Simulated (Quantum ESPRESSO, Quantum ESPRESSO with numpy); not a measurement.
## AlAs: gap against imposed strain, fitted and tested on a withheld row

System: AlAs, 1 Al and 1 As in the cell. From the study “AlAs under uniaxial strain along [100]”.

Method: DFT PBE, spin-orbit coupling, plane waves, PseudoDojo fully relativistic norm-conserving pseudopotentials, table fr-pbe-0.4-standard (Quantum ESPRESSO 7.5). Settings shared by all rows: cutoff 84 Ry, 6×6×6 k-mesh. Under compression the gap changes by -74 meV for each per cent of compression (line through 5 points, worst residual 1 meV). Under tension the gap changes by -35 meV for each per cent of tension (line through 5 points, worst residual 0 meV). Semilocal functionals usually give gaps that are too small, and light masses that are too light along with them.

Strain along [100] imposed, the two axes across it free; first free axis [010], second [001].

The table, with one value held back:

```tsv
imposed strain	gap (eV)
-0.03	1.1767
-0.02	1.2525
-0.01	1.3267
-0.005	1.3627
0	1.3979
0.005	1.3805
0.01	?
0.02	1.3268
0.03	1.2917
```

What gap should the row at imposed strain = 0.01 hold? Fit a suitable law to the other rows.

**Law.** Strain of this kind splits degenerate edges, and another branch bounds the gap on each side of zero, so two straight lines meet in a kink at x = 0, where x is the imposed strain. In symbols, E_g = c0 + c1 min(x, 0) + c2 max(x, 0), with gap in eV.

**Fit.** Least squares on 8 rows gives c0 = 1.399, c1 = 7.37096 and c2 = -3.58913.

```tsv
imposed strain	computed	fit	computed − fit
-0.03	1.1767	1.17787	-0.00117
-0.02	1.2525	1.25158	0.00092
-0.01	1.3267	1.32529	0.00141
-0.005	1.3627	1.36215	0.00055
0	1.3979	1.39900	-0.00110
0.005	1.3805	1.38105	-0.00055
0.02	1.3268	1.32722	-0.00042
0.03	1.2917	1.29133	0.00037
```

The gap moves by -73.7 meV for each per cent of compression and by -35.9 meV for each per cent of tension.

**Prediction.** At imposed strain = 0.01 the law predicts 1.36311 eV. The computed value is 1.3627 eV, 0.00041 below the prediction (under 0.1 % of it). The row lies between fitted rows, so this is an interpolation. The miss is smaller than the rms residual of the fit, 0.00089.

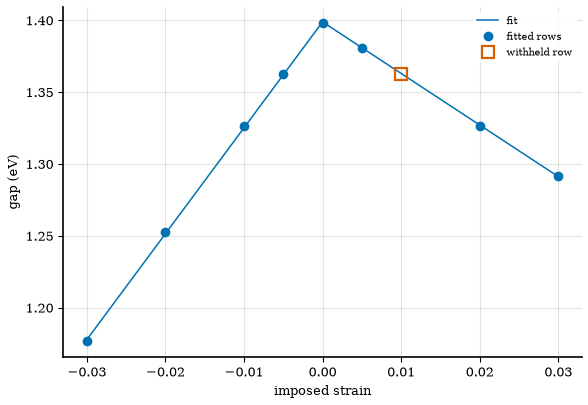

The rows, the fitted law and the withheld row.

Measured cost of this study's runs, whether or not they are used above (Quantum ESPRESSO's pw.x, PBE, spin-orbit, AlAs, 2 atoms, cutoff 84 Ry), all on 4 MPI ranks of Arm Neoverse V2, shared host:

| run | k-mesh | dense mesh | runs | wall time |
| --- | --- | --- | --- | --- |
| SCF | 6×6×6 | – | 22 | 12 to 48 s each |
| cell relaxation | 6×6×6 | – | 1 | 71 s |
| states at fixed density | 8×8×8 | 8×8×8 | 9 | 77 to 86 s each |
| bands at fixed density | – | – | 18 | 46 s to 3.3 min each |

Each time is that of one step. Some steps read the files of earlier runs, which need not all be listed here.

[Launcher and loader lines and one remark on files are left out of these logs.]

[Logs are printed without paths, hosts, clocks, repeated set-up lines and the standing remarks that a program may print on its own settings, such as how far it seeks lower states.]

[Hosts, paths, dates, database ids (printed as entryN), source tags and the programs' standing remarks are cut or masked in the printed files.]
